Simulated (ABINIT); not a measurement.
## WN2 (P-6m2): G0W0 in ABINIT against the wavefunction cutoff in GW

Wanted: the cheapest wavefunction cutoff in GW that holds the gap of WN2 (P-6m2).

Method: LDA and many-body steps on it, plane waves, in ABINIT 10.8.3.

## Step 1: Starting point

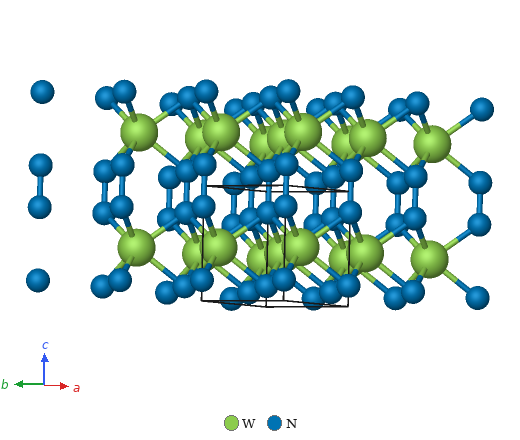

Start, viewed from a free direction; tungsten green, nitrogen blue. 3×3×2 cells are drawn. Bonds to atoms that aren't drawn are left out. Some periodic images of atoms are drawn too.

Structure file:

```cif
data_structure
_symmetry_space_group_name_H-M 'P-6m2'
_symmetry_Int_Tables_number 187
_cell_length_a 2.9164
_cell_length_b 2.9164
_cell_length_c 3.9011
_cell_angle_alpha 90.000
_cell_angle_beta 90.000
_cell_angle_gamma 120.000
_cell_volume 28.74
loop_
_atom_site_label
_atom_site_type_symbol
_atom_site_symmetry_multiplicity
_atom_site_Wyckoff_symbol
_atom_site_fract_x
_atom_site_fract_y
_atom_site_fract_z
_atom_site_occupancy
W1 W 1 f 0.66667 0.33333 0.50000 1
N1 N 2 g 0.00000 0.00000 0.81825 1
```

The cell and positions are those that the Materials Project relaxed with its own functionals (PBE, PBE+U or r2SCAN), kept fixed. Spin-orbit coupling is left out unless a step names it.

## Step 2: Screening, 3×3×4 mesh, 23 bands, screening to 106.1 eV

This step: ABINIT 10.8.3; RPA screening on LDA, plane waves, norm-conserving pseudopotentials.

The RPA dielectric matrix is built and inverted for each q.

run.abi reads:

```
acell 3*1.0 Angstrom
rprim 
  2.916411721865 -0.000000000017 0.000000000000
  -1.458205860918 2.525686639039 0.000000000000
  0.000000000000 0.000000000000 3.901108730000
ntypat 2
znucl 74 7
natom 3
typat 1 2 2
xred 
  0.666666666667 0.333333333333 0.500000000000
  0.000000000000 -0.000000000000 0.818249040000
  0.000000000000 -0.000000000000 0.181750960000
pp_dirpath "pseudos"
pseudos "W.upf, N.upf"
ecut 36
ngkpt 3 3 4
nshiftk 1
shiftk 0 0 0
kptopt 1
chksymbreak 0
istwfk *1
occopt 1
irdwfk 1
optdriver 3
nband 23
ecuteps 3.9
inclvkb 2
awtr 1
symchi 1
ecutwfn 10.8
indata_prefix "in"
outdata_prefix "out"
tmpdata_prefix "tmp"
```

Started as:

```console
$ OMP_NUM_THREADS=1 mpirun -n 4 abinit run.abi > log
```

Log:

```text
.Version 10.8.3 of ABINIT. v10.8.2 released Aug 2026.

 Symmetries : space group P-6 m 2 (#187); Bravais hP (primitive hexag.)
[... echo of the input left out ...]
== DATASET  1 ==================================================================
-   mpi_nproc: 4, omp_nthreads: 1 (-1 if OMP is not activated)

--- !DatasetInfo
iteration_state: {dtset: 1, }
dimensions: {natom: 3, nkpt: 9, mband: 23, nsppol: 1, nspinor: 1, nspden: 1, mpw: 333, }
cutoff_energies: {ecut:  10.8, pawecutdg:  -1.0, }
electrons: {nelect:   2.40000000E+01, charge:   0.00000000E+00, occopt:   1.00000000E+00, tsmear:   1.00000000E-02, }

 SCREENING: Calculation of the susceptibility and dielectric matrices

 Based on a program developped by R.W. Godby, V. Olevano, G. Onida, and L. Reining.
 Incorporated in ABINIT by V. Olevano, G.-M. Rignanese, and M. Torrent.
.Using double precision arithmetic ; gwpc =  8

[... cell and pseudopotentials left out ...]
--------------------------------------------------------------------------------

 ==== K-mesh for the wavefunctions ====
 Number of points in the irreducible wedge :     9
[... list of points left out ...]
 Together with 12 symmetry operations and time-reversal symmetry
 yields    36 points in the full Brillouin Zone.

 ==== Q-mesh for the screening function ====
 Number of points in the irreducible wedge :     9
[... list of points left out ...]
 Together with 12 symmetry operations and time-reversal symmetry
 yields    36 points in the full Brillouin Zone.

 setmesh: FFT mesh size selected  =    12x   12x   18
          total number of points  =         2592

 vcoul_init : cutoff-mode = AUXILIARY_FUNCTION
 q-points for optical limit:   1
     1)      0.000010    0.000020    0.000030

- screening: taking advantage of time-reversal symmetry
- Maximum band index for partially occupied states nbvw = 12
- Remaining bands to be divided among processors   nbcw = 11
- Number of bands treated by each node ~2

 Number of electrons calculated from density =   23.9031; Expected =   24.0000
 average of density, n =  0.123265
 r_s =    1.2465
 omega_plasma =   33.8670 [eV]

 calculating chi0 at frequencies [eV] :
  1    0.000000E+00    0.000000E+00
  2    0.000000E+00    3.386697E+01

--------------------------------------------------------------------------------
  q-point number  1        q = ( 0.000000, 0.000000, 0.000000) [r.l.u.]
--------------------------------------------------------------------------------
[... chi0 elements left out ...]
 For q-point:  0.000010 0.000020 0.000030
  dielectric constant =  17.1801
  dielectric constant without local fields =  18.4776

  Average fulfillment of the sum rule on Im[epsilon] for q-point    1 :     25.63  [%]
[... wings left out ...]
  q-point number  2        q = ( 0.333333, 0.000000, 0.000000) [r.l.u.]
--------------------------------------------------------------------------------
[... chi0 elements left out ...]
  Average fulfillment of the sum rule on Im[epsilon] for q-point    2 :     43.25  [%]

 [... 7 further q-points ...]
```

The job ended after 2.6 s (4 MPI ranks of Arm Neoverse V1, shared host; peak memory 0.07 GiB; 10 s of CPU time).

Numbers from this step:

```
ε∞ with local fields, on this mesh, along the program's q direction : 17.18
the same without local fields                                       : 18.48
plasma frequency                                                    : 33.87 eV
plane waves in the screening matrix                                 : 73
```

Local fields lower ε∞ by 7 %. On a Γ-centred mesh this coarse the value itself is usually too large, while a short band sum pulls it down.

## Step 3: 10.8 Ha

This step: G0W0 on LDA, plane waves, norm-conserving pseudopotentials.

Edit run.abi of step 2 so:

```diff
@@ -24,8 +24,19 @@
 irdwfk 1
-optdriver 3
+optdriver 4
 nband 23
+gwcalctyp 0
+ecutsigx 10.8
+symsigma 1
+nkptgw 3
+kptgw 
+  0.3333333333 0.3333333333 0.5000000000
+  0.3333333333 0.3333333333 0.0000000000
+  0.0000000000 0.0000000000 0.0000000000
+bdgw 
+  11 14
+  11 14
+  10 14
 ecuteps 3.9
-inclvkb 2
-awtr 1
-symchi 1
+irdscr 1
+ppmodel 1
 ecutwfn 10.8
```

Log:

```text
.Version 10.8.3 of ABINIT. v10.8.2 released Aug 2026.

 Symmetries : space group P-6 m 2 (#187); Bravais hP (primitive hexag.)
[... echo of the input left out ...]
== DATASET  1 ==================================================================
-   mpi_nproc: 4, omp_nthreads: 1 (-1 if OMP is not activated)

--- !DatasetInfo
iteration_state: {dtset: 1, }
dimensions: {natom: 3, nkpt: 9, mband: 23, nsppol: 1, nspinor: 1, nspden: 1, mpw: 333, }
cutoff_energies: {ecut:  10.8, pawecutdg:  -1.0, }
electrons: {nelect:   2.40000000E+01, charge:   0.00000000E+00, occopt:   1.00000000E+00, tsmear:   1.00000000E-02, }

 SIGMA: Calculation of the GW corrections

 Based on a program developped by R.W. Godby, V. Olevano, G. Onida, and L. Reining.
 Incorporated in ABINIT by V. Olevano, G.-M. Rignanese, and M. Torrent.
.Using double precision arithmetic ; gwpc =  8

[... cell and pseudopotentials left out ...]
--------------------------------------------------------------------------------

 ==== K-mesh for the wavefunctions ====
 Number of points in the irreducible wedge :     9
[... list of points left out ...]
 Together with 12 symmetry operations and time-reversal symmetry
 yields    36 points in the full Brillouin Zone.

 ==== Q-mesh for screening function ====
 Number of points in the irreducible wedge :     9
[... list of points left out ...]
 Together with 12 symmetry operations and time-reversal symmetry
 yields    36 points in the full Brillouin Zone.

 vcoul_init : cutoff-mode = AUXILIARY_FUNCTION
 q-points for optical limit:   1
     1)      0.000010    0.000020    0.000030
 setmesh: FFT mesh size selected  =    15x   15x   24
          total number of points  =         5400

 Number of electrons calculated from density =   23.9031; Expected =   24.0000
 average of density, n =  0.123265
 r_s =    1.2465
 omega_plasma =   33.8670 [eV]

 === KS Band Gaps ===
  >>>> For spin  1
   Minimum direct gap =   1.6519 [eV], located at k-point      :   0.3333  0.3333  0.5000
   Fundamental gap    =   1.2604 [eV], Top of valence bands at :   0.3333  0.3333  0.5000
                                       Bottom of conduction at :   0.3333  0.3333  0.0000
 SIGMA fundamental parameters:
 PLASMON POLE MODEL  1
 number of plane-waves for SigmaX                  317
 number of plane-waves for SigmaC and W             73
 number of plane-waves for wavefunctions           317
 number of bands                                    23
 number of independent spin polarizations            1
 number of spinorial components                      1
 number of k-points in IBZ                           9
 number of q-points in IBZ                           9
 number of symmetry operations                      12
 number of k-points in BZ                           36
 number of q-points in BZ                           36
 number of frequencies for dSigma/dE                 9
 frequency step for dSigma/dE [eV]                0.25
 number of omega for Sigma on real axis              0
 max omega for Sigma on real axis  [eV]           0.00
 zcut for avoiding poles [eV]                     0.10

 EPSILON^-1 parameters (SCR file):
 dimension of the eps^-1 matrix on file             73
 dimension of the eps^-1 matrix used                73
 number of plane-waves for wavefunctions           317
 number of bands                                    23
 number of q-points in IBZ                           9
 number of frequencies                               2
 number of real frequencies                          1
 number of imag frequencies                          1

 matrix elements of self-energy operator (all in [eV])

 Perturbative Calculation

--- !SelfEnergy_ee
iteration_state: {dtset: 1, }
kpoint     : [   0.333,    0.333,    0.500, ]
spin       : 1
KS_gap     :    1.652
QP_gap     :    2.008
Delta_QP_KS:    0.356
data: !SigmaeeData |
     Band     E0 <VxcDFT>   SigX SigC(E0)      Z dSigC/dE  Sig(E)    E-E0       E
       11  10.580 -15.156 -17.680   3.628   0.804  -0.243 -14.268   0.888  11.468
       12  14.224 -17.738 -18.324   2.499   0.811  -0.233 -16.186   1.551  15.775
       13  15.875 -17.636 -12.049  -3.247   0.815  -0.227 -15.729   1.907  17.783
       14  16.050 -17.500 -12.252  -2.612   0.818  -0.223 -15.344   2.156  18.206

--- !SelfEnergy_ee
iteration_state: {dtset: 1, }
kpoint     : [   0.333,    0.333,    0.000, ]
spin       : 1
KS_gap     :    2.046
QP_gap     :    2.865
Delta_QP_KS:    0.819
data: !SigmaeeData |
     Band     E0 <VxcDFT>   SigX SigC(E0)      Z dSigC/dE  Sig(E)    E-E0       E
       11  12.821 -16.280 -17.001   2.438   0.816  -0.226 -14.879   1.401  14.222
       12  13.438 -17.404 -19.804   3.974   0.805  -0.242 -16.137   1.266  14.705
[...]
--- !SelfEnergy_ee
iteration_state: {dtset: 1, }
kpoint     : [   0.000,    0.000,    0.000, ]
spin       : 1
KS_gap     :    2.511
QP_gap     :    3.141
Delta_QP_KS:    0.630
data: !SigmaeeData |
     Band     E0 <VxcDFT>   SigX SigC(E0)      Z dSigC/dE  Sig(E)    E-E0       E
[...]
12  13.045 -16.431 -16.982   2.402   0.819  -0.222 -14.916   1.515  14.560
       13  15.556 -17.384 -12.333  -2.426   0.817  -0.224 -15.239   2.145  17.701
       14  15.556 -17.384 -12.333  -2.426   0.817  -0.224 -15.239   2.145  17.701

== END DATASET(S) ==============================================================
================================================================================

 -outvars: echo values of variables after computation  --------
           etotal      0.0000000000E+00
            nband          23
             nkpt           9
          spgroup         187
 [... the other variables as echoed above ...]

 Calculation completed.
```

It took 2.4 s on 4 MPI ranks; peak memory 0.07 GiB; 9.4 s of CPU time.

This step gave:

| Property | Result |
| --- | --- |
| G0W0 gap on the points computed | 1.794 eV |
| starting gap on the mesh | 1.260 eV |
| k of the valence top | 0.3333, 0.3333, 0.5 |
| k of the conduction bottom | 0.3333, 0.3333, 0 |
| Z at the valence top | 0.811 |
| Z at the conduction bottom | 0.819 |
| least direct G0W0 gap on the computed points | 2.008 eV |

## Step 4: Screening, 3×3×4 mesh, 23 bands, screening to 106.1 eV

This step: RPA screening on LDA, plane waves, norm-conserving pseudopotentials.

Edit run.abi of step 3 so:

```diff
@@ -24,20 +24,9 @@
 irdwfk 1
-optdriver 4
+optdriver 3
 nband 23
-gwcalctyp 0
-ecutsigx 10.8
-symsigma 1
-nkptgw 3
-kptgw 
-  0.3333333333 0.3333333333 0.5000000000
-  0.3333333333 0.3333333333 0.0000000000
-  0.0000000000 0.0000000000 0.0000000000
-bdgw 
-  11 14
-  11 14
-  10 14
 ecuteps 3.9
-irdscr 1
-ppmodel 1
-ecutwfn 10.8
+inclvkb 2
+awtr 1
+symchi 1
+ecutwfn 18
 indata_prefix "in"
```

Log:

```text
.Version 10.8.3 of ABINIT. v10.8.2 released Aug 2026.

 Symmetries : space group P-6 m 2 (#187); Bravais hP (primitive hexag.)
[... echo of the input left out ...]
== DATASET  1 ==================================================================
-   mpi_nproc: 4, omp_nthreads: 1 (-1 if OMP is not activated)

--- !DatasetInfo
iteration_state: {dtset: 1, }
dimensions: {natom: 3, nkpt: 9, mband: 23, nsppol: 1, nspinor: 1, nspden: 1, mpw: 714, }
cutoff_energies: {ecut:  18.0, pawecutdg:  -1.0, }
electrons: {nelect:   2.40000000E+01, charge:   0.00000000E+00, occopt:   1.00000000E+00, tsmear:   1.00000000E-02, }

 SCREENING: Calculation of the susceptibility and dielectric matrices

 Based on a program developped by R.W. Godby, V. Olevano, G. Onida, and L. Reining.
 Incorporated in ABINIT by V. Olevano, G.-M. Rignanese, and M. Torrent.
.Using double precision arithmetic ; gwpc =  8

[... cell and pseudopotentials left out ...]
--------------------------------------------------------------------------------

 ==== K-mesh for the wavefunctions ====
 Number of points in the irreducible wedge :     9
[... list of points left out ...]
 Together with 12 symmetry operations and time-reversal symmetry
 yields    36 points in the full Brillouin Zone.

 ==== Q-mesh for the screening function ====
 Number of points in the irreducible wedge :     9
[... list of points left out ...]
 Together with 12 symmetry operations and time-reversal symmetry
 yields    36 points in the full Brillouin Zone.

 setmesh: FFT mesh size selected  =    15x   15x   24
          total number of points  =         5400

 vcoul_init : cutoff-mode = AUXILIARY_FUNCTION
 q-points for optical limit:   1
     1)      0.000010    0.000020    0.000030

- screening: taking advantage of time-reversal symmetry
- Maximum band index for partially occupied states nbvw = 12
- Remaining bands to be divided among processors   nbcw = 11
- Number of bands treated by each node ~2

 Number of electrons calculated from density =   23.9881; Expected =   24.0000
 average of density, n =  0.123704
 r_s =    1.2450
 omega_plasma =   33.9271 [eV]

 calculating chi0 at frequencies [eV] :
  1    0.000000E+00    0.000000E+00
  2    0.000000E+00    3.392710E+01

--------------------------------------------------------------------------------
  q-point number  1        q = ( 0.000000, 0.000000, 0.000000) [r.l.u.]
--------------------------------------------------------------------------------
[... chi0 elements left out ...]
 For q-point:  0.000010 0.000020 0.000030
  dielectric constant =  17.1026
  dielectric constant without local fields =  18.4229

  Average fulfillment of the sum rule on Im[epsilon] for q-point    1 :     25.85  [%]
[... wings left out ...]
  q-point number  2        q = ( 0.333333, 0.000000, 0.000000) [r.l.u.]
--------------------------------------------------------------------------------
[... chi0 elements left out ...]
  Average fulfillment of the sum rule on Im[epsilon] for q-point    2 :     43.48  [%]

 [... 7 further q-points ...]
```

Wall time 2.9 s (4 MPI ranks); peak memory 0.08 GiB; 11 s of CPU time.

This step gave:

```
ε∞ with local fields, on this mesh, along the program's q direction : 17.10
the same without local fields                                       : 18.42
plasma frequency                                                    : 33.93 eV
plane waves in the screening matrix                                 : 73
```

## Step 5: 18 Ha

The self-energy is evaluated for the states that the input lists, and the levels follow from it, in one-shot runs by the linearised quasiparticle equation.

This step: G0W0 on LDA, plane waves, norm-conserving pseudopotentials.

Edit run.abi of step 4 so:

```diff
@@ -24,8 +24,19 @@
 irdwfk 1
-optdriver 3
+optdriver 4
 nband 23
+gwcalctyp 0
+ecutsigx 18
+symsigma 1
+nkptgw 3
+kptgw 
+  0.3333333333 0.3333333333 0.5000000000
+  0.3333333333 0.3333333333 0.0000000000
+  0.0000000000 0.0000000000 0.0000000000
+bdgw 
+  11 14
+  11 14
+  10 14
 ecuteps 3.9
-inclvkb 2
-awtr 1
-symchi 1
+irdscr 1
+ppmodel 1
 ecutwfn 18
```

Log:

```text
.Version 10.8.3 of ABINIT. v10.8.2 released Aug 2026.

 Symmetries : space group P-6 m 2 (#187); Bravais hP (primitive hexag.)
[... echo of the input left out ...]
== DATASET  1 ==================================================================
-   mpi_nproc: 4, omp_nthreads: 1 (-1 if OMP is not activated)

--- !DatasetInfo
iteration_state: {dtset: 1, }
dimensions: {natom: 3, nkpt: 9, mband: 23, nsppol: 1, nspinor: 1, nspden: 1, mpw: 714, }
cutoff_energies: {ecut:  18.0, pawecutdg:  -1.0, }
electrons: {nelect:   2.40000000E+01, charge:   0.00000000E+00, occopt:   1.00000000E+00, tsmear:   1.00000000E-02, }

 SIGMA: Calculation of the GW corrections

 Based on a program developped by R.W. Godby, V. Olevano, G. Onida, and L. Reining.
 Incorporated in ABINIT by V. Olevano, G.-M. Rignanese, and M. Torrent.
.Using double precision arithmetic ; gwpc =  8

[... cell and pseudopotentials left out ...]
--------------------------------------------------------------------------------

 ==== K-mesh for the wavefunctions ====
 Number of points in the irreducible wedge :     9
[... list of points left out ...]
 Together with 12 symmetry operations and time-reversal symmetry
 yields    36 points in the full Brillouin Zone.

 ==== Q-mesh for screening function ====
 Number of points in the irreducible wedge :     9
[... list of points left out ...]
 Together with 12 symmetry operations and time-reversal symmetry
 yields    36 points in the full Brillouin Zone.

 vcoul_init : cutoff-mode = AUXILIARY_FUNCTION
 q-points for optical limit:   1
     1)      0.000010    0.000020    0.000030
 setmesh: FFT mesh size selected  =    20x   20x   30
          total number of points  =        12000

 Number of electrons calculated from density =   23.9881; Expected =   24.0000
[...]
number of plane-waves for wavefunctions           711
 number of bands                                    23
 number of q-points in IBZ                           9
 number of frequencies                               2
 number of real frequencies                          1
 number of imag frequencies                          1

 matrix elements of self-energy operator (all in [eV])

 Perturbative Calculation

--- !SelfEnergy_ee
iteration_state: {dtset: 1, }
kpoint     : [   0.333,    0.333,    0.500, ]
spin       : 1
KS_gap     :    1.652
QP_gap     :    2.037
Delta_QP_KS:    0.385
data: !SigmaeeData |
     Band     E0 <VxcDFT>   SigX SigC(E0)      Z dSigC/dE  Sig(E)    E-E0       E
       11  10.580 -15.254 -17.916   3.657   0.810  -0.235 -14.449   0.805  11.385
       12  14.224 -17.972 -18.735   2.520   0.808  -0.237 -16.552   1.420  15.643
       13  15.875 -17.767 -12.279  -3.270   0.814  -0.228 -15.962   1.805  17.680
[...]
--- !SelfEnergy_ee
iteration_state: {dtset: 1, }
kpoint     : [   0.333,    0.333,    0.000, ]
spin       : 1
KS_gap     :    2.046
QP_gap     :    2.848
Delta_QP_KS:    0.802
data: !SigmaeeData |
     Band     E0 <VxcDFT>   SigX SigC(E0)      Z dSigC/dE  Sig(E)    E-E0       E
[...]
--- !SelfEnergy_ee
iteration_state: {dtset: 1, }
kpoint     : [   0.000,    0.000,    0.000, ]
spin       : 1
KS_gap     :    2.511
QP_gap     :    3.109
Delta_QP_KS:    0.598
data: !SigmaeeData |
     Band     E0 <VxcDFT>   SigX SigC(E0)      Z dSigC/dE  Sig(E)    E-E0       E
[...]
13  15.556 -17.582 -12.681  -2.435   0.815  -0.227 -15.573   2.009  17.565
       14  15.556 -17.582 -12.681  -2.435   0.815  -0.227 -15.573   2.009  17.565

== END DATASET(S) ==============================================================
================================================================================

 -outvars: echo values of variables after computation  --------
           etotal      0.0000000000E+00
            nband          23
             nkpt           9
          spgroup         187
 [... the other variables as echoed above ...]

 Calculation completed.
```

The job ended after 2.5 s (4 MPI ranks; peak memory 0.08 GiB; 9.9 s of CPU time).

Numbers from this step:

- G0W0 gap on the points computed: 1.800 eV
- starting gap on the mesh: 1.260 eV
- k of the valence top: 0.3333, 0.3333, 0.5
- k of the conduction bottom: 0.3333, 0.3333, 0
- Z at the valence top: 0.808
- Z at the conduction bottom: 0.818
- least direct G0W0 gap on the computed points: 2.037 eV

The gap on the mesh goes from 1.26 eV to 1.80 eV, a correction of +0.54 eV.

(Continued in part 2 of 2.)

[Paths, hosts, dates, memory and timing lines, banners, echoed tables and standing remarks are left out of the program output.]

[Logs are printed without paths, hosts, clocks, repeated set-up lines and the standing remarks that a program may print on its own settings, such as how far it seeks lower states.]

[Runs of the session that timed out or met a known fault of the program may be left out.]

[Hosts, paths, dates, database ids (printed as entryN), source tags and the programs' standing remarks are cut or masked in the printed files.]

[G0W0 gaps are taken among the corrected bands and points alone; a level outside them can change the order at an edge.]

[Where the unnamed code stands beside ABINIT at settings called matched, ABINIT's density can come from a denser mesh and the files from another edition; pairs whose starting gaps differed by over 0.03 eV were left out, so agreement reads better than it is.]
